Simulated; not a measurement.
# How the magnetic order of Cr₂HgS₄ melts

Cr₂HgS₄, cubic, space group Fd3̄m (No. 227), with a = 10.300 Å. Classical Heisenberg spins (864 of them), simulated by Monte Carlo with exchange couplings computed with PBE with a Hubbard term (U − J = 3.5 eV on Cr, a chosen value on which the result depends).

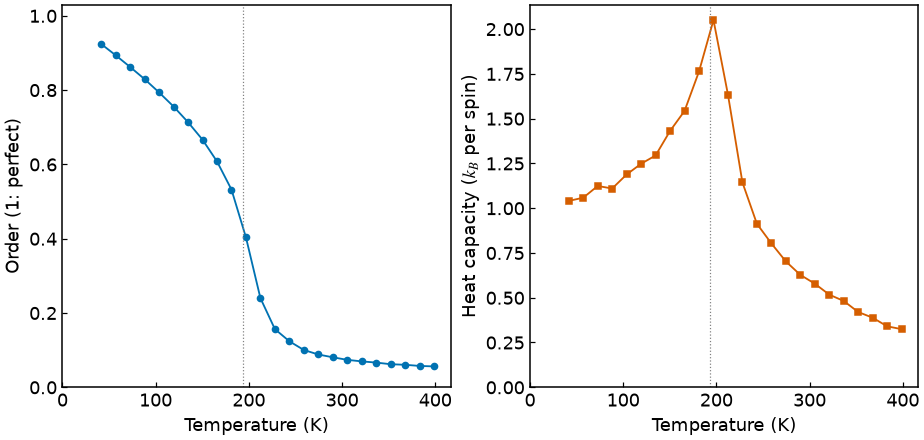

The heat capacity peaks near 193 K, where the ferromagnetic order breaks down; the grid of temperatures makes this uncertain by some 16 K. Mean-field theory with the same couplings puts the transition at 344 K, about 80 % higher, because it leaves out the fluctuations of neighbouring spins. Couplings and temperature belong to the order that was computed; the real material may order differently. Above the peak a little order remains because the simulated piece of crystal is finite, and the scatter of the points is statistical. Towards low temperature the heat capacity tends to one k_B per spin, not to zero: the spins are classical vectors.

Measured cost: 22 min on 4 threads of Arm Neoverse V1, shared host (SCF, exchange couplings and bands, from a saved state, PBE+U, spin-polarised, Cr2HgS4, 14 atoms, k-mesh 6×6×6, cutoff 420 eV). The earlier runs whose files it reads are not counted.
